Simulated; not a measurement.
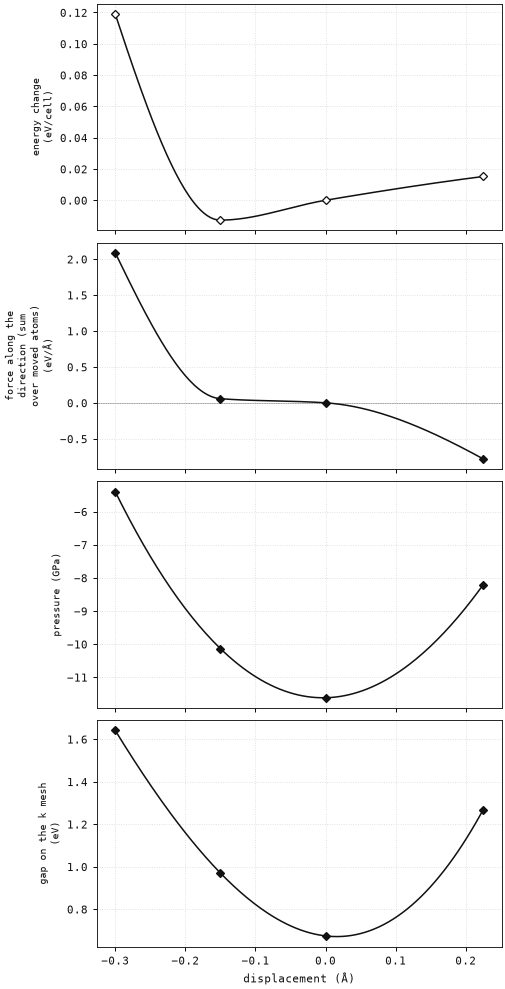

The plot gives the computed energy change, force along the direction (sum over moved atoms), pressure and gap on the k mesh against displacement for TaTlO₃, space group Pm-3m (No. 221).

Cell as given: a = 4.083 Å, b = 4.083 Å, c = 4.083 Å, α = 90.00°, β = 90.00°, γ = 90.00°; 5 atoms.

Method: all atoms of one element of a crystal moved along a line, all else fixed, by plane-wave density functional theory with PAW datasets, free energies less that of the undisturbed cell, pressure positive in compression; scalar-relativistic. Level: LDA, no spin polarisation.

wave cutoff 420 eV; k mesh 8×8×8; occupations Gaussian; smearing width 0.05 eV; k shift (0, 0, 0) (mesh steps); start as given; moved element Ta; direction (0.7071, −0.7071, 0) (Cartesian unit vector).

Tabulate the plotted points.

```
displacement (Å)  energy change (eV/cell)  force along the direction (sum over moved atoms) (eV/Å)  pressure (GPa)  gap on the k mesh (eV)
          -0.300                   0.1190                                                     2.09          -5.398                   1.641
          -0.150                  -0.0127                                                     0.06         -10.135                   0.970
           0.000                   0.0000                                                     0.00         -11.618                   0.674
           0.225                   0.0152                                                    -0.78          -8.203                   1.269
```

Limits of the calculation: reference crystal is not relaxed.

Timing: 4 of the runs behind this (LDA single point; inputs of 5 atoms) took 2.4 to 9.8 s of wall time each, on one thread (processor not recorded). Launch command: `dft run input.yaml --threads 1 --pin off --max-ram 1228MiB --backend cpu --events-out ev --progress --plain --runs-dir out`. The program was a development build.
